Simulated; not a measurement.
# Ni3Ge: a closer look at a trial structure, part 4 of 4

Aim: for this structure of Ni3Ge, compute bands, density of states and charges, tighten the relaxation, compute its phonons and see how the gap depends on the level of theory.

DFT PBE, scalar-relativistic, plane waves, PAW.

## 6. Level of theory: r2SCAN

The input, input.yaml:

```yaml
crystal:
  lattice:
    - [3.5779112542, 0.0, 0.0]
    - [0.0, 3.5779112542, 0.0]
    - [0.0, 0.0, 3.5779112542]
  atoms:
    - { symbol: Ni, position: [0.5, 0.0, 0.5] }
    - { symbol: Ni, position: [0.0, 0.5, 0.5] }
    - { symbol: Ni, position: [0.5, 0.5, 0.0] }
    - { symbol: Ge, position: [0.0, 0.0, 0.0] }
basis:
  ecutwfc: 500
kpoints:
  mp_grid: { grid: [14, 14, 14] }
  band_path:
    path:
      - [[0.0, 0.0, 0.0], [0.0, 0.5, 0.0], [0.5, 0.5, 0.0], [0.0, 0.0, 0.0], [0.5, 0.5, 0.5], [0.0, 0.5, 0.0]]
      - [[0.5, 0.5, 0.5], [0.5, 0.5, 0.0]]
    npoints: 14
hamiltonian:
  xc: r2scan
scf:
  occupations: { method: gaussian, width: 0.1 }
  n_extra_bands: 10
output:
  forces: true
  stress: true
  eigenvalues: true
  populations: true
  dos: { projected: true, de: 0.02, nscf_kmesh: { grid: [17, 17, 17] } }
  bader: true
  write_density: true
  write_potential: true
  elf: true
  volumetric_format: npy
```

The run is started by

```console
$ dft run input.yaml --threads 1 --pin off --max-ram 2560MiB --backend cpu --events-out ev --progress --plain --runs-dir out
```

Output:

```text
Warning: RAYON_NUM_THREADS=1 ignored (pool sized by the plan → 1); use --threads N
scf.n_extra_bands = 10 over 34 filled bands (N_el = 68.0): the run solves 44 bands
Engine: dft, aarch64-unknown-linux-gnu
Pseudopotentials: kind: paw
Pseudopotential: Ni, paw, valence charge 18, recommended cutoff 500 eV (meta_gga), Ni.paw
Pseudopotential: Ge, paw, valence charge 14, recommended cutoff 500 eV (meta_gga), Ge.paw
Functional definition: r2SCAN
  parameter k0 = 0.174
  parameter k1 = 0.065
  parameter a1 = 4.9479
  exchange = r2scan_x(k0 = k0, k1 = k1, a1 = a1)
  correlation = r2scan_c
Crystal: 4 atoms, lattice volume = 45.802 Å³
Basis set: ecut = 500 eV, 1189 PW (Γ), exchange–correlation on 108×108×108 points (64 copies of the dense FFT grid, shifted against one another)
Bands: 44, of which v1, the nominal top of the filled ones, is band 34 counted from 1 (33 counted from 0)
Symmetry: 48 space group operations
Space group: Pm-3m (ITA 221), of the structure as read, at distance tolerance 3.6e-5 Å
k-points: 120 of 2744
Non-local potential: Ni, projectors of the file, l = 0: 3, l = 1: 2, l = 2: 3, l = 3: 1
Non-local potential: Ge, projectors of the file, l = 0: 2, l = 1: 2, l = 2: 3, l = 3: 1
PAW form: soft (Blöchl's): semilocal exchange-correlation on the pseudo side does not see the compensation charge
PAW frozen core: Ni, regenerated for the run's functional (the file was generated under x = pbe(κ = 0.804, μ = 0.2195149727645171), c = pbe(β = 0.06672455060314922))
PAW frozen core: Ge, regenerated for the run's functional (the file was generated under x = pbe(κ = 0.804, μ = 0.2195149727645171), c = pbe(β = 0.06672455060314922))
PAW one-centre angular grid: Ni, 590 points (default); XC on 160 Gauss nodes
PAW one-centre angular grid: Ge, 590 points (default); XC on 160 Gauss nodes
Initial density: superposition of atomic densities (neutral atoms: chi_scale 0, normalization atom), corrected by the library's trained network
Initial wavefunctions: pseudopotential atomic-orbital guess
Functional: x = r2scan, c = r2scan; τ floored in thin density (d = 2e-4 eV/Å³)
SCF iter   1: F=—  HF=-21839.557877 eV  |F-HF|=—  |Δ(HF+E_count)|=         —  Δρ=2.63e-2  dr2=2.28e-1  dr2_τ=1.17e-1  ethr=1.77e-3  ⟨swp⟩=5.4  Hψ=18240  notcnv=0  defer=91
preconditioner: auto → Kerker (q_TF=auto, 2.914 Å⁻¹)  [metal: Δε(μ)=0.024 eV  Ē_g=15.858 eV  σ=0.100 eV  W_gap=0.13  n_scr=18 (ndim 8)  ℏωp=36.4 eV  f_vac=0.000  D(μ)=2.00/eV (n_scr^D=18)]
SCF iter   2: F=—  HF=-21839.725084 eV  |F-HF|=—  |Δ(HF+E_count)|=   1.67e-1  Δρ=6.03e-3  dr2=4.81e-3  dr2_τ=1.83e-3  ethr=3.35e-4  ⟨swp⟩=2.2  Hψ=10588  notcnv=0  defer=435
SCF iter   3: F=—  HF=-21839.721373 eV  |F-HF|=—  |Δ(HF+E_count)|=   3.71e-3  Δρ=8.74e-3  dr2=2.83e-2  dr2_τ=5.80e-5  ethr=7.07e-6  ⟨swp⟩=2.2  Hψ=9748  notcnv=0  defer=435
SCF iter   4: F=—  HF=-21839.716586 eV  |F-HF|=—  |Δ(HF+E_count)|=   4.79e-3  Δρ=4.05e-3  dr2=3.28e-3  dr2_τ=1.60e-5  ethr=7.07e-6  ⟨swp⟩=2.2  Hψ=8867  notcnv=0  defer=435
SCF iter   5: F=—  HF=-21839.717194 eV  |F-HF|=—  |Δ(HF+E_count)|=   6.08e-4  Δρ=1.44e-3  dr2=4.16e-4  dr2_τ=4.21e-6  ethr=4.83e-6  ⟨swp⟩=2.1  Hψ=6517  notcnv=0  defer=435
SCF iter   6: F=—  HF=-21839.717418 eV  |F-HF|=—  |Δ(HF+E_count)|=   2.24e-4  Δρ=4.73e-4  dr2=8.68e-5  dr2_τ=3.28e-7  ethr=6.12e-7  ⟨swp⟩=2.0  Hψ=6821  notcnv=0  defer=435
SCF iter   7: F=—  HF=-21839.717417 eV  |F-HF|=—  |Δ(HF+E_count)|=   1.46e-6  Δρ=9.62e-5  dr2=4.76e-6  dr2_τ=5.09e-8  ethr=1.28e-7  ⟨swp⟩=2.3  Hψ=7303  notcnv=0  defer=435
SCF iter   8: F=—  HF=-21839.717418 eV  |F-HF|=—  |Δ(HF+E_count)|=   1.57e-6  Δρ=3.55e-5  dr2=4.51e-7  dr2_τ=4.88e-9  ethr=7.00e-9  ⟨swp⟩=2.0  Hψ=8552  notcnv=0  defer=435
SCF iter   9: F=-21839.717419 eV  HF=-21839.717419 eV  |F-HF|=5.22e-9  |Δ(HF+E_count)|=   2.28e-7  Δρ=5.47e-6  dr2=1.35e-8  dr2_τ=9.63e-11  ethr=1.47e-10  ⟨swp⟩=14.0  Hψ=43789  notcnv=0
SCF 1 converged in 9 iterations: F = -21839.717419 eV  dr2 = 1.35e-8
NSCF: frozen V_eff on 86 k-points
NSCF: frozen V_eff on 165 k-points
SCF converged after 9 iterations
Free energy (F): -21839.717419 eV
Harris-Foulkes:  -21839.717419 eV  (|F-HF|=5.22e-9)
Internal energy: -21839.706600 eV  (E = F + TS)
E sigma→0 (E₀):  -21839.712010 eV
Entropy (-TS):   -0.010818 eV (-2.705 meV/atom)
Fermi energy:    17.622002 eV
--- Per-component energies (eV) ---
  E_band       = -972.673336
  E_kinetic    = 963.516435
  E_local      = -12428.658169  (includes V_loc(G=0)·N_el)
  E_nonlocal   = 2351.665290
  E_hartree    = 5279.068168
  E_xc         = -305.983557
  E_vxc        = -419.823577  (∫ρ·V_xc dr)
  E_paw        = -6977.501724  (= ΣΔE_a)
  E_vpaw       = -2027.409109  (= ΣTr[D̂ρ^β])
  E_aug_tail   = 0.000682  (compensation charges beyond the density's cutoff)
  E_vtau       = 29.907672  (kinetic-family band-sum trace: ∫τ·v_τ [+ j·A + Jᵃ·Aᵃ] dr)
  E_ewald      = -10719.827753
  E_core_change = -1.985972  (= ΣΔE_core)
  E_smearing   = -0.010818  (= −TS)
  E_closure    = 0.000000  (closes the sum)
  Σ components = -21839.717419   (vs F -21839.717419, Δ=0.00e0)
--- Forces (eV/Å), atoms counted from 1 ---
  atom   1  Ni     0.00000000    -0.00000000     0.00000000
  atom   2  Ni     0.00000000     0.00000000    -0.00000000
  atom   3  Ni    -0.00000000    -0.00000000     0.00000000
  atom   4  Ge     0.00000000    -0.00000000     0.00000000
  max |Σ_I F_I| component: 6.73e-29 eV/Å
--- Stress (GPa, compression-positive) ---
       -7.477842      -0.000000      -0.000000
       -0.000000      -7.477842       0.000000
        0.000000       0.000000      -7.477842
  P = ⅓ Tr σ = -7.4778 GPa (-74.778 kbar)
--- Band table (eV; the first three rows and the last of 120) ---
  k-point 0: bands = ["-89.0538", "-89.0258", "-89.0258", "-48.0438", "-48.0438", "-48.0438", "-47.9978", "-47.9978", "-47.9978", "-47.8575", "-47.8575", "-47.8575", "-7.7401", "-7.7401", "-7.7276", "-7.7276", "-7.7276", "4.8344", "12.7605", "13.8878", "13.8878", "14.3128", "14.3128", "14.3128", "16.1964", "16.1964", "16.1964", "16.5828", "16.5828", "16.5828", "16.9458", "16.9458", "17.2762", "17.6576", "17.6576", "17.6576", "21.5278", "24.5321", "24.5321", "28.3834", "28.3834", "28.3834", "31.5305", "31.5305"]
  k-point 1: bands = ["-89.0535", "-89.0261", "-89.0257", "-48.0430", "-48.0430", "-48.0427", "-47.9981", "-47.9981", "-47.9979", "-47.8587", "-47.8580", "-47.8580", "-7.7398", "-7.7388", "-7.7277", "-7.7277", "-7.7276", "4.8930", "12.7671", "13.7728", "13.9271", "14.2993", "14.2993", "14.3274", "15.9921", "15.9921", "16.1797", "16.3700", "16.7565", "16.7565", "16.9459", "16.9567", "17.2530", "17.6576", "17.7543", "17.7543", "21.7264", "24.5314", "24.7511", "28.1811", "28.2419", "28.2419", "31.1692", "31.1692"]
  k-point 2: bands = ["-89.0526", "-89.0270", "-89.0257", "-48.0407", "-48.0407", "-48.0397", "-47.9988", "-47.9988", "-47.9980", "-47.8621", "-47.8595", "-47.8595", "-7.7393", "-7.7355", "-7.7278", "-7.7278", "-7.7274", "5.0665", "12.7069", "13.4795", "14.0420", "14.2554", "14.2554", "14.3699", "15.7351", "15.7351", "16.0176", "16.1315", "16.8690", "16.8690", "16.9111", "16.9443", "17.1852", "17.6578", "18.1037", "18.1037", "22.0823", "24.5295", "25.4220", "27.7186", "27.7186", "27.7364", "30.6105", "30.8505"]
  k-point 119: bands = ["-89.0349", "-89.0349", "-89.0349", "-48.0645", "-48.0645", "-48.0645", "-47.9946", "-47.9530", "-47.9530", "-47.9530", "-47.8299", "-47.8299", "-7.7398", "-7.7398", "-7.7398", "-7.7038", "-7.7038", "8.4673", "13.5947", "13.5947", "13.5947", "13.7178", "13.7178", "13.7178", "15.4957", "15.4957", "15.4957", "16.2260", "16.2260", "16.2260", "16.4713", "16.4713", "17.0692", "17.4080", "17.4080", "17.4080", "18.2674", "21.8345", "21.8345", "21.8345", "35.3642", "35.3642", "35.3642", "38.6364"]
--- Löwdin populations: 4 sites ---
  site symbol       q [e]
     0     Ni     17.6223
     1     Ni     17.6223
     2     Ni     17.6223
     3     Ge     14.5305
  spilling = 0.008861 (of n_electrons = 68.000000)
--- Bader charges: 4 sites ---
  site symbol  charge [e]  shift [e]
     0     Ni     -0.0638     0.0015
     1     Ni     -0.0638     0.0015
     2     Ni     -0.0638     0.0015
     3     Ge      0.1915     0.0045
  estimated error of the sums over rays = 3.2e-4 e
```

It took 83 s on 1 thread of Arm Neoverse V2, shared host; peak memory 0.59 GiB.

By site:

```tsv
atom	Löwdin electrons	Bader charge (e)	Bader volume (Å³)
Ni1	17.62	-0.06	11.0
Ni2	17.62	-0.06	11.0
Ni3	17.62	-0.06	11.0
Ge4	14.53	+0.19	12.9
```

The Löwdin counts miss 0.60 of the 68 electrons, which the atomic orbitals do not span, so they are no charges.

bands.tsv at the labelled points (eV, zero at the Fermi level; the bands nearest the Fermi level):

```
point  band 31  band 32  band 33  band 34  band 35  band 36  band 37  band 38
    Γ    -0.68    -0.68    -0.35     0.04     0.04     0.04     3.91     6.91
    X    -1.25    -1.16    -0.62     0.04     3.58     3.58     4.78     5.83
    M    -1.26    -1.09    -0.93    -0.89     0.58     0.58     5.65     6.64
    Γ    -0.68    -0.68    -0.35     0.04     0.04     0.04     3.91     6.91
    R    -1.15    -1.15    -0.55    -0.21    -0.21    -0.21     0.65     4.21
    X    -1.25    -1.16    -0.62     0.04     3.58     3.58     4.78     5.83
    R    -1.15    -1.15    -0.55    -0.21    -0.21    -0.21     0.65     4.21
    M    -1.26    -1.09    -0.93    -0.89     0.58     0.58     5.65     6.64
```

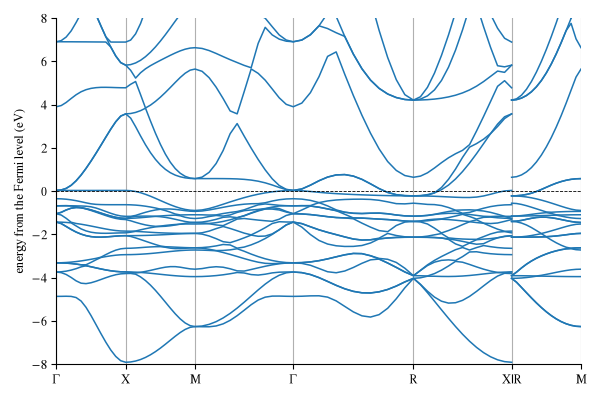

Bands along the path. Deeper bands lie below the window drawn.

Counts of states by energy window (eV from the Fermi level), total and by projection:

| from | to | total | Ni 4s | Ni 3d | Ge 4p |
| --- | --- | --- | --- | --- | --- |
| -8 | -7 | 0.29 | 0.11 | 0.03 | 0.14 |
| -7 | -6 | 1.02 | 0.30 | 0.17 | 0.47 |
| -6 | -5 | 1.48 | 0.28 | 0.46 | 0.63 |
| -5 | -4 | 1.59 | 0.15 | 0.84 | 0.54 |
| -4 | -3 | 4.72 | 0.35 | 3.63 | 0.64 |
| -3 | -2 | 7.74 | 0.15 | 7.22 | 0.17 |
| -2 | -1 | 8.80 | 0.12 | 8.40 | 0.13 |
| -1 | 0 | 6.38 | 0.13 | 5.88 | 0.10 |
| 0 | 1 | 1.98 | 0.08 | 1.40 | 0.42 |
| 1 | 2 | 1.40 | 0.12 | 0.64 | 0.47 |
| 2 | 3 | 1.01 | 0.12 | 0.32 | 0.40 |
| 3 | 4 | 0.71 | 0.12 | 0.16 | 0.30 |
| 4 | 5 | 0.85 | 0.36 | 0.14 | 0.16 |
| 5 | 6 | 1.20 | 0.54 | 0.12 | 0.12 |

Below -8 eV lie 36 or so more states.

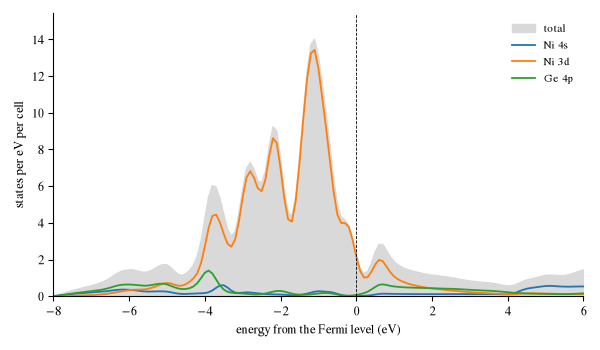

Total and projected density of states, smoothed over about 0.40 eV.

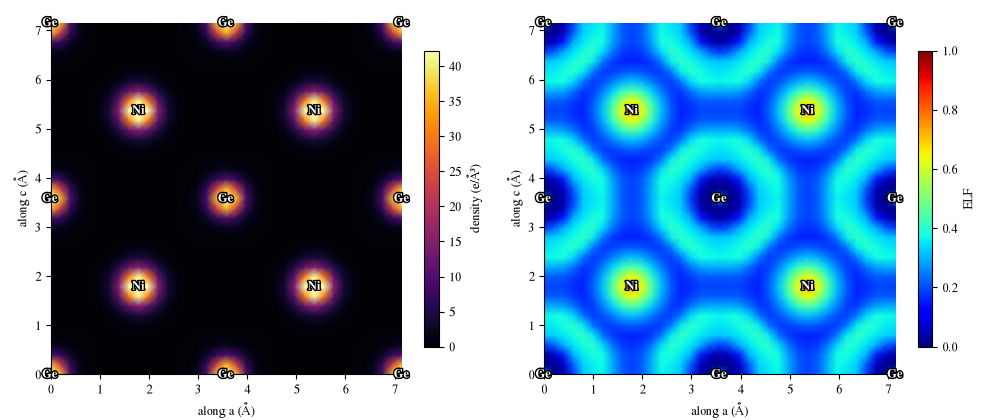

Density (left) and ELF (right) in a lattice plane of the grid's cell (edges 3.58 and 3.58 Å, at 0.000 of the third edge), which holds Ni and Ge. Only atoms in the plane are labelled; the density scale stops at 42.22 e/Å³. Both are smooth fields of the valence electrons: close to the nuclei they are not physical.

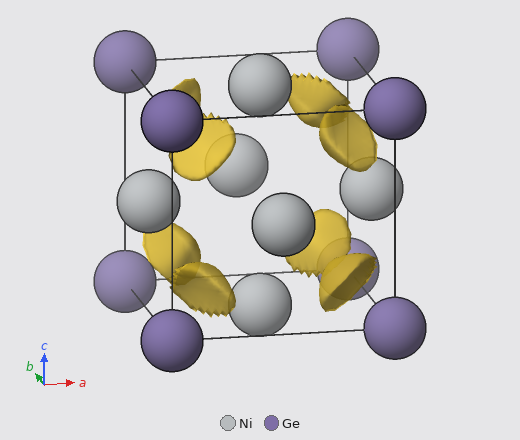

Surface of ELF = 0.41, drawn in one cell.

Outside the cores ELF peaks at 0.47 beside Ge, off the lines to its neighbours, 1.3 Å from Ge.

## 7. Comparison of the levels of theory

```tsv
level	gap (eV)	pressure (GPa)	CPU time	against the first
PBE	0.00	0.0	49 s	× 1
r2SCAN	0.00	-7.5	83 s	× 1.7
```

All at the geometry relaxed with the first.

## 8. Outcome

This closing draws on all 4 parts.

| quantity | value |
| --- | --- |
| gap | none (metal) |
| states at the Fermi level | 2.64 per eV per cell |
| Bader charges | Ni -0.08, Ge +0.24 e |
| optical modes at Γ | 161 to 278 cm⁻¹ |
| gap (r2SCAN) | none (metal) |
| states at the Fermi level (r2SCAN) | 2.86 per eV per cell |
| Bader charges (r2SCAN) | Ni -0.06, Ge +0.19 e |

In words: Bands cross the Fermi level: a metal at this level of theory. Of the projected weight within 0.25 eV of the Fermi level, the largest part is Ni 3d (97 %). Bader charges go up to 0.2 e. All optical modes at Γ are real, so no distortion that keeps the cell lowers the energy to second order; that says nothing of other wave vectors. All levels find a metal. At this fixed cell r2SCAN gives -7.5 GPa, so it would relax to a smaller volume. The final runs have no spin polarisation, so a magnetic state may lie lower. For a metal these values are sensitive to the k mesh.
